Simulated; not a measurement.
# Optical absorption of GaP by LDA, PBEsol and PBE

GaP, cubic, space group F4̄3m (No. 216); a = 5.451 Å. The same cell was run with LDA, PBEsol and PBE on 10 × 10 × 10 k-points with the bands interpolated in between, for independent particles. The plot shows ε₂.

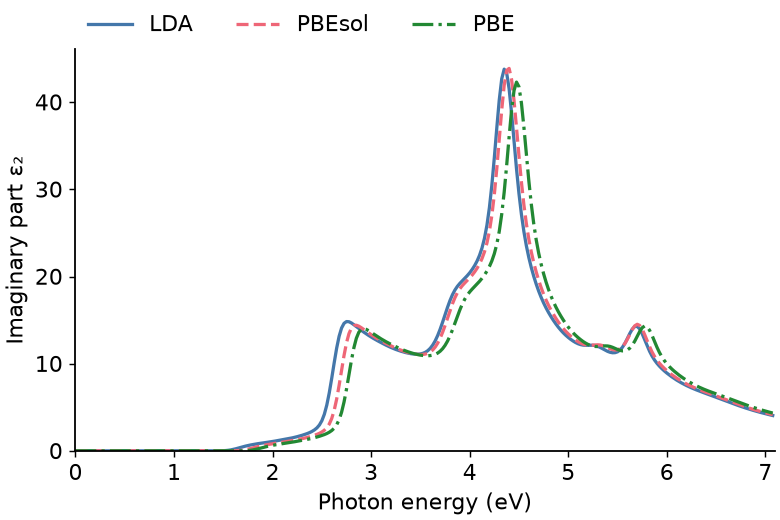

| functional | smallest vertical gap (eV) | ε∞ | one peak of ε₂ (eV) |
| --- | --- | --- | --- |
| LDA | 1.61 | 11.62 | 4.4 |
| PBEsol | 1.74 | 11.31 | 4.4 |
| PBE | 1.83 | 10.89 | 4.5 |

PBE opens the widest vertical gap, 1.83 eV, 0.22 eV more than LDA, and has the lowest ε∞. Moved up by 0.10 eV, the curve of LDA stays within 11 % of the tallest peak from that of PBE. Excitons are missing, so measured absorption is stronger near its onset. Local fields are left out. All of these functionals as a rule give too small a gap.

Unless a measurement is named, the values are calculated.

Measured cost of the runs behind these results (SCF, optical response and bands, GaP, 2 atoms, k-mesh 7×7×7, cutoff 420 eV, dense mesh 10×10×10), all on 2 threads of Intel Xeon at 2.80GHz (Skylake/Cascade Lake), shared host:

| level | wall time |
| --- | --- |
| PBE | 21 s |
| LDA | 18 s |
| PBEsol | 21 s |
